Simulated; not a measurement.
# AlHO (singlet): trial inputs and their diagnosis at distance Al1–H3 = 1.417 Å

2 inputs are run for AlHO (singlet) as typed; the log has to tell whether the result can be used and what must change.

Computed with an electronic-structure code, Gaussian basis. Level: the settings change from run to run.

24 further runs of the same task are left out: 6 for a known fault of the program, 2 for a mislabelled method, 9 that didn't finish, 7 set aside as unsound or not needed.

**1. The geometry**

The geometry derives from a PBE0/def2-TZVP stationary point (not a proven minimum). One bond is set to the value named and the two fragments are kept rigid.

3 atoms, charge 0, spin multiplicity 1.

Atoms are counted from 1 here; the program's logs count them from 0.

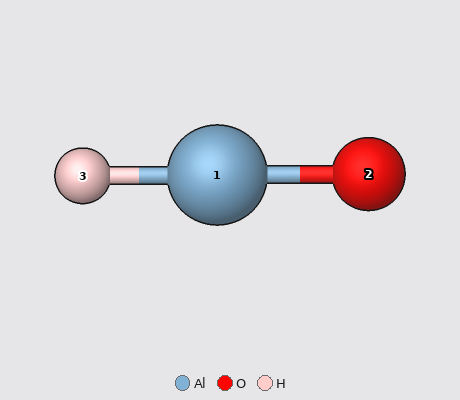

The geometry (aluminium light blue, oxygen red, hydrogen pink); atoms are numbered from 1 in the order of the file.

Coordinates:

```mol
AlHO
  3D, bonds by distance, orders not assigned

  3  2  0  0  0  0  0  0  0  0999 V2000
    0.0000    0.0000    0.0589 Al  0  0
    0.0000    0.0000   -1.5348 O   0  0
    0.0000    0.0000    1.4759 H   0  0
  1  2  8  0
  1  3  8  0
M  END
```

**2. Try 1**

Contents of in.yaml:

```yaml
crystal:
  periodic: [false, false, false]
  atoms:
    - {symbol: Al, position_ang: [0.000000, 0.000000, 0.058916]}
    - {symbol: O, position_ang: [0.000000, 0.000000, -1.534832]}
    - {symbol: H, position_ang: [0.000000, 0.000000, 1.475916]}
basis:
  gaussian: {orbitals: 6-31G}
correlation: {active_space: {window: {electrons: 2, orbitals: 2}, states: [{multiplicity: 1, irrep: E1u, weights: [1]}]}}
scf: {omitted_lower_state_checks: [cluster_reference]}
```

The run is started by

```
> dft run in.yaml --threads 1 --pin off --events-out ev --progress --plain --max-ram 2393MiB
```

What it wrote:

```text
Functional definition: HF
  name "HF"
  cite "Fock, Z. Phys. 61, 126 (1930) doi:10.1007/BF01340294"
  parent pbe
  exchange = exact_x
  correlation = 0
these checks for a lower state are left out or cut short: cluster_reference
442 factors; integrals over basis functions are off by at most 1.9e-7 eV
mean field evaluation 1: about -8625.8969 eV, gradient 5.2e1 eV
mean field evaluation 2: about -8625.9014 eV, gradient 5.2e1 eV
mean field evaluation 4: about -8632.4459 eV, gradient 3.6e0 eV
mean field evaluation 8: about -8632.5014 eV, gradient 9.8e-2 eV
mean field -8632.50148069 eV, -317.2385780955 hartree, gradient 2.3e-6 eV, S^2 0.000000; 0 other end points of the search recorded, 0 dependent functions left out
reference -8632.50148069 eV, -317.2385780955 hartree; 11, 11 occupied and 13, 13 virtual orbitals, 442 factors
Error: the irrep E1u is not accepted for these orbitals, which take A1, B1, B2, A2, or 1 to 4
```

Wall time 0.18 s (1 thread of Arm Neoverse V1, shared host).

**Diagnosis.** The run stopped with an error. The symmetry label isn't in the molecule's group. Fix: name an irrep that the log lists.

**3. Try 2**

Contents of in.yaml:

```yaml
crystal:
  periodic: [false, false, false]
  atoms:
    - {symbol: Al, position_ang: [0.000000, 0.000000, 0.058916]}
    - {symbol: O, position_ang: [0.000000, 0.000000, -1.534832]}
    - {symbol: H, position_ang: [0.000000, 0.000000, 1.475916]}
basis:
  gaussian: {orbitals: 6-31G}
magnetization: {spin_polarized: true, initial_magnetization: 0}
correlation: {method: bccd_t, electrons: outside_noble_gas}
scf: {max_iter: 3}
```

The command is unchanged.

What it wrote:

```text
Error: invalid value for `basis.gaussian`: such a run doesn't read scf.max_iter; remove what it names
```

Run time: 0.03 s. Hardware: 1 thread of Arm Neoverse V1, shared host.

What is wrong: The run was refused. The input holds a key that the program doesn't read here. To mend it, remove it or spell it as the reference does.

**4. Summary**

```tsv
try	level	ended	cause	time
1	CASSCF(2,2)/6-31G	stopped by an error	the symmetry label isn't in the molecule's group	0.18 s
2	BCCD(T) on UHF/6-31G	refused	the input holds a key that the program doesn't read here	0.03 s
```

1 stopped by an error, 1 refused.
